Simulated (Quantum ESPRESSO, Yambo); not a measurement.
# WO3 (Pm-3m): G0W0 with Yambo, start to end, part 3 of 3

Wanted: ground state, empty states, screening and self-energy for WO3 (Pm-3m).

Quantum ESPRESSO 7.5 and Yambo 5.3.0; PBEsol and many-body steps on it, plane waves. Known limits of the many-body steps: not at the basis limit; no spin-orbit coupling; coarse k mesh.

So far. Step 3 (Bands along the symmetry lines): The gap is 0.585 eV, as in the run before at this level. Step 4 (Empty states on the mesh, 4×4×4 mesh, 83 bands): On this mesh the gap is 0.585 eV.

## (6) Screening and self-energy, 4×4×4 mesh, 83 bands, screening to 115.6 eV

G0W0 replaces the xc potential by the self-energy, built once from these orbitals. Only a window of levels is corrected, while the sums run over the empty bands that the input names.

This step: G0W0 on PBEsol, plane waves, norm-conserving pseudopotentials.

File gw1.in:

```
HF_and_locXC
gw0
dyson
ppa
em1d
rim_cut
RandQpts= 1000000
RandGvec= 1 RL
EXXRLvcs= 72 Ry
VXCRLvcs= 288 Ry
Chimod= "HARTREE"
% BndsRnXp
 1 | 83 |
%
NGsBlkXp= 8.5 Ry
% LongDrXp
 1 | 1 | 1 |
%
% GbndRnge
 1 | 83 |
%
DysSolver= "n"
ExtendOut
PPAPntXp= 27.21138 eV
% QPkrange
 10 | 10 | 15 | 18 |
 1 | 1 | 15 | 18 |
%
```

Run with:

```sh
$ OMP_NUM_THREADS=1 mpirun -n 4 yambo -F gw1.in -J gw1 -C gw1 > gw1.log
```

Log:

```text
 Yambo, version 5.3.0

 [02] CORE Variables Setup
 =========================

  [... cell, symmetries and grids as in the set-up ...]

  [02.05] Energies & Occupations
  ==============================

  [X] === General ===
  [X] Electronic Temperature                        :  0.000000  0.000000 [eV K]
  [X] Bosonic    Temperature                        :  0.000000  0.000000 [eV K]
  [X] Finite Temperature mode                       : no
  [X] El. density                                   :  0.58033E+24 [cm-3]
  [X] Fermi Level                                   :  5.930474 [eV]

  [X] === Gaps and Widths ===
  [X] Conduction Band Min                           :  0.585310 [eV]
  [X] Valence Band Max                              :  0.000000 [eV]
  [X] Filled Bands                                  :  16
  [X] Empty Bands                                   :   17   83
  [X] Direct Gap                                    :  1.637047 [eV]
  [X] Direct Gap localized at k                     :  1
  [X] Indirect Gap                                  :  0.585310 [eV]
  [X] Indirect Gap between kpts                     :  10   1
  [X] Last valence band width                       :  1.084427 [eV]
  [X] 1st conduction band width                     :  4.925426 [eV]

 [03] Transferred momenta grid and indexing
 ==========================================

 IBZ Q-points                                      :  10
 BZ  Q-points                                      :   64

 K/Q-points units:
 rlu = crystal or reduced units; cc = cartesian coordinates; iku = interal k-units

 Q [ 1]         [rlu]:  0.000000  0.000000  0.000000
 Q [ 2]         [rlu]:  0.000000  0.000000  0.250000
 Q [ 3]         [rlu]:  0.000000  0.000000 -0.500000
 Q [ 4]         [rlu]:  0.000000  0.250000  0.250000
 Q [ 5]         [rlu]:  0.000000  0.250000 -0.500000
 Q [ 6]         [rlu]:  0.000000 -0.500000 -0.500000
 Q [ 7]         [rlu]:  0.250000  0.250000  0.250000
 Q [ 8]         [rlu]:  0.250000  0.250000 -0.500000
 Q [ 9]         [rlu]:  0.250000 -0.500000 -0.500000
 Q [10]         [rlu]: -0.500000 -0.500000 -0.500000

 [04] Coloumb potential Random Integration (RIM)
 ===============================================

  [04.01] RIM initialization
  ==========================

  * Diagonal components only detected *

  8 x (sBL volume)        :  0.083325 [a.u.]
  sBZ random points       :  1000000
  Points outside the sBZ  :   7992674
  RL volume               :  0.666602 [a.u.]
  Integrated volume       :  0.667213 [a.u.]

  [04.02] RIM integrals
  =====================

  Gamma point sphere radius             :  0.079228 [a.u.]
  Points outside the sphere             :   799758
  [Int_sBZ(q=0) 1/q^2]*(Vol_sBZ)^(-1/3) =:  7.677921
                                 should be <:  7.795600

  Summary of Coulomb integrals for non-metallic bands |Q|[au] RIM/Bare

  Q [1] 0.100000E-4 0.984904 * Q [2] 0.218388 1.050352
  Q [4] 0.308847 1.048056 * Q [7] 0.378259 1.034451
  Q [3] 0.436776 1.019613 * Q [5] 0.488331 1.017752
  Q [8] 0.534939 1.015471 * Q [6] 0.617695 1.012155
  Q [9] 0.655164 1.010963 * Q [10] 0.756518 1.008585

 [05] Dipoles
 ============

  [05.01] Setup: observables and procedures
  =========================================

  [WARNING] [x,Vnl] slows the Dipoles computation. To neglect it rename the ns.kb_pp file

 [06] Dynamic Dielectric Matrix (PPA)
 ====================================

 [WR./gw1//ndb.pp]---------------------------------------------------------------
  Brillouin Zone Q/K grids (IBZ/BZ)                :   10   64   10   64
  RL vectors                                       :   4945 [WF]
  Coulomb cutoff potential                         : none
  Electronic Temperature                           :  0.000000 [K]
  Bosonic    Temperature                           :  0.000000 [K]
  PPA    diel. fun.  energies                      : Perdew, Burke & Ernzerhof SOL(X)+Perdew, Burke & Ernzerhof SOL(C)
  wavefunctions                                    : Perdew, Burke & Ernzerhof SOL(X)+Perdew, Burke & Ernzerhof SOL(C)
  Global Gauge                                     : length
  X matrix size                                    :  171
  X band range                                     :    1   83
  X e/h energy range                               : -1.000000 -1.000000 [eV]
  X Time ordering                                  : R
  X Hxc Kernel                                     : HARTREE
  X Drude frequency                                :  0.000000  0.000000
  X poles                                          :  100.0000 [o/o]
  RL vectors in the sum                            :   4945
  [r,Vnl] included                                 : yes
  Field direction                                  :  0.577350E-5  0.577350E-5  0.577350E-5
  BZ energy Double Grid                            : no
  BZ energy DbGd points                            : 0
  BZ Q point size factor                           : -1.000000
  X Optical Averaged directions                    : none

 [07] Local Exchange-Correlation + Non-Local Fock
 ================================================

 [VXC] Plane waves :  30839
 [EXS] Plane waves :   3911

 QP @ state[ 1 ] K range:  1  1
 QP @ state[ 1 ] b range:  15  18
 QP @ state[ 2 ] K range:  10  10
 QP @ state[ 2 ] b range:  15  18

 [xc] Functional : Perdew, Burke & Ernzerhof SOL(X)+Perdew, Burke & Ernzerhof SOL(C)
 [xc] LIBXC used to calculate xc functional
  PP Number of Atomic Species                      :  2
  NLCC RL compoments                               :  30839
  PP Number of Atomic Species                      :  2
  NLCC RL compoments                               :  30839

 [xc] E_xc :  -17.86001 [Ha]
      E_xc :  -35.72002 [Ry]

  Local XC kind (lXC) : Perdew, Burke & Ernzerhof SOL(X)+Perdew, Burke & Ernzerhof SOL(C)
  Non-Local XC kind (nlXC) : Hartree-Fock

  Corrections @ K [1] :  [eV]
 <15|nlXC|15> = -25.14110  0.60150E-17 <15|lXC|15> = -20.31591  0.000000
 <16|nlXC|16> = -25.14103  0.20624E-17 <16|lXC|16> = -20.31592 -0.37763E-15
 <17|nlXC|17> = -11.47325  0.39304E-18 <17|lXC|17> = -16.43211  0.47204E-16
 <18|nlXC|18> = -11.47324 -0.16945E-17 <18|lXC|18> = -16.43211  0.56645E-15

  Corrections @ K [10] :  [eV]
 <15|nlXC|15> = -25.26702 -0.79611E-17 <15|lXC|15> = -20.34273 -0.37763E-15
 <16|nlXC|16> = -25.26700  0.34767E-17 <16|lXC|16> = -20.34275  0.11801E-16
 <17|nlXC|17> = -12.43684  0.88957E-18 <17|lXC|17> = -19.30132 -0.97359E-16
 <18|nlXC|18> = -12.43689  0.86596E-18 <18|lXC|18> = -19.30133 -0.70806E-16

  [07.01] Hartree-Fock occupations report
  =======================================

  [Hartree-Fock] === General ===
  [Hartree-Fock] Electronic Temperature             :  0.000000  0.000000 [eV K]
  [Hartree-Fock] Bosonic    Temperature             :  0.000000  0.000000 [eV K]
  [Hartree-Fock] Finite Temperature mode            : no
  [Hartree-Fock] El. density                        :  0.58033E+24 [cm-3]
  [Hartree-Fock] Fermi Level                        :  5.930474 [eV]

  [Hartree-Fock] === Gaps and Widths ===
  [Hartree-Fock] Conduction Band Min                :  0.613041 [eV]
  [Hartree-Fock] Valence Band Max                   : -0.005586 [eV]
  [Hartree-Fock] Filled Bands                       :  16
  [Hartree-Fock] Empty Bands                        :   17   83
  [Hartree-Fock] Direct Gap                         :  1.697468 [eV]
  [Hartree-Fock] Direct Gap localized at k          :  2
  [Hartree-Fock] Indirect Gap                       :  0.618627 [eV]
  [Hartree-Fock] Indirect Gap between kpts          :   9   2
  [Hartree-Fock] Last valence band width            :  5.871267 [eV]
  [Hartree-Fock] 1st conduction band width          :  11.76218 [eV]

 [08] Dyson equation: Newton solver
 ==================================

  [08.01] G0W0 (W PPA)
  ====================

  [  GW  ] Bands range     :    1   83
  [GW/PPA] G damping       :  0.100000 [eV]

  QP @ state[ 1 ] K range:  1  1
  QP @ state[ 1 ] b range:  15  18
  QP @ state[ 2 ] K range:  10  10
  QP @ state[ 2 ] b range:  15  18

   Sc/G bands                                       :    1   83
   Sc/G damping                                     :  0.100000 ev
   Sc bands terminator                              : no
   Sx RL components                                 :   3911

   QP @ state[ 1 ] K range                          :  1  1
   QP @ state[ 1 ] b range                          :  15  18
   QP @ state[ 2 ] K range                          :  10  10
   QP @ state[ 2 ] b range                          :  15  18
   GF energies kind                                 : Perdew, Burke & Ernzerhof SOL(X)+Perdew, Burke & Ernzerhof SOL(C)
   GF WF`s kind                                     : Perdew, Burke & Ernzerhof SOL(X)+Perdew, Burke & Ernzerhof SOL(C)
   Xs energies kind                                 : Perdew, Burke & Ernzerhof SOL(X)+Perdew, Burke & Ernzerhof SOL(C)
   Xs WF`s kind                                     : Perdew, Burke & Ernzerhof SOL(X)+Perdew, Burke & Ernzerhof SOL(C)

 [11] Game Over & Game summary
```

This step gave:

- G0W0 gap on the points computed: 1.440 eV
- starting gap on the mesh: 0.5853 eV
- k of the valence top: -0.5, -0.5, -0.5
- k of the conduction bottom: 0, 0, 0
- least direct G0W0 gap on the computed points: 2.593 eV
- Z at the valence top: 0.7487
- Z at the conduction bottom: 0.8063

The gap on the mesh goes from 0.59 eV to 1.44 eV, a correction of +0.85 eV.

Limits: finite bands, cutoff and mesh; no spin-orbit coupling; coarse k mesh. v1 is the top filled band, c1 the lowest empty one. The levels before and after the correction (eV, zero at the valence-band top of each column):

```
           conduction bottom  valence top
Kohn-Sham               0.59         0.00
     G0W0               1.44         0.00
```

```
                            level  energy (eV)
Kohn-Sham                 Γ v2-v1       -1.052
Kohn-Sham                 Γ c1-c2        0.585
Kohn-Sham  (-0.5 -0.5 -0.5) v2-v1        0.000
Kohn-Sham     (-0.5 -0.5 -0.5) c1        5.511
Kohn-Sham     (-0.5 -0.5 -0.5) c2        5.511
     G0W0                 Γ v2-v1       -1.154
     G0W0                 Γ c1-c2        1.440
     G0W0  (-0.5 -0.5 -0.5) v2-v1        0.000
     G0W0     (-0.5 -0.5 -0.5) c1        6.654
     G0W0     (-0.5 -0.5 -0.5) c2        6.659
```

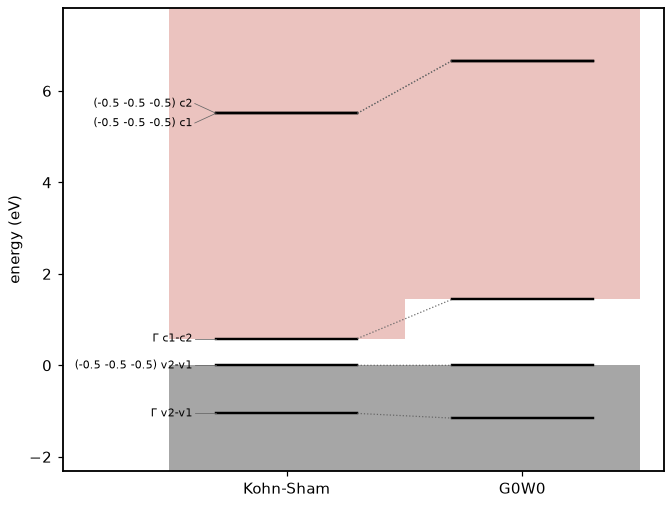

Levels before and after the correction. Shaded: valence and conduction bands.

## (7) Where the time went

Times are wall times on the hardware named with each run, good to a factor of about two.

```
                          step   time  memory (GiB)
                  ground state  8.3 s          0.28
bands along the symmetry lines  5.2 s          0.24
      empty states on the mesh  8.2 s          0.32
```

## (8) Outcome

| Quantity | Value |
| --- | --- |
| PBEsol gap | 0.59 eV, indirect |
| G0W0 gap on the mesh | 1.44 eV |
| GW settings | 4×4×4 mesh, 83 bands, screening to 115.6 eV, Godby-Needs plasmon pole |
| known limits | not at the basis limit; no spin-orbit coupling; coarse k mesh |

G0W0 moves the gap on the mesh from 0.59 eV to 1.44 eV (+0.85 eV), with Z of 0.75 and 0.81 at the edges. Only 2 of the mesh's irreducible points were corrected, so a valley elsewhere could overtake. The dearest step here is «screening and self-energy». Bands and cutoff are finite, so the gap is not at the basis limit. The miss can reach some tenths of an eV and take either sign; the mesh is an error of its own. In the G0W0 run levels were corrected at 2 k points alone, so a gap called «on the mesh» is the least over those, and an edge elsewhere would be missed. The 4×4×4 mesh is coarse for this cell, which bears on the long-range parts of exchange and screening. The many-body steps are scalar-relativistic: spin-orbit coupling is not in them.

[Paths, hosts, dates, memory and timing lines, banners, echoed tables and standing remarks are left out of the program output.]

[Logs are printed without paths, hosts, clocks, repeated set-up lines and the standing remarks that a program may print on its own settings, such as how far it seeks lower states.]

[Runs of the session that timed out or met a known fault of the program may be left out.]

[Hosts, paths, dates, database ids (printed as entryN), source tags and the programs' standing remarks are cut or masked in the printed files.]
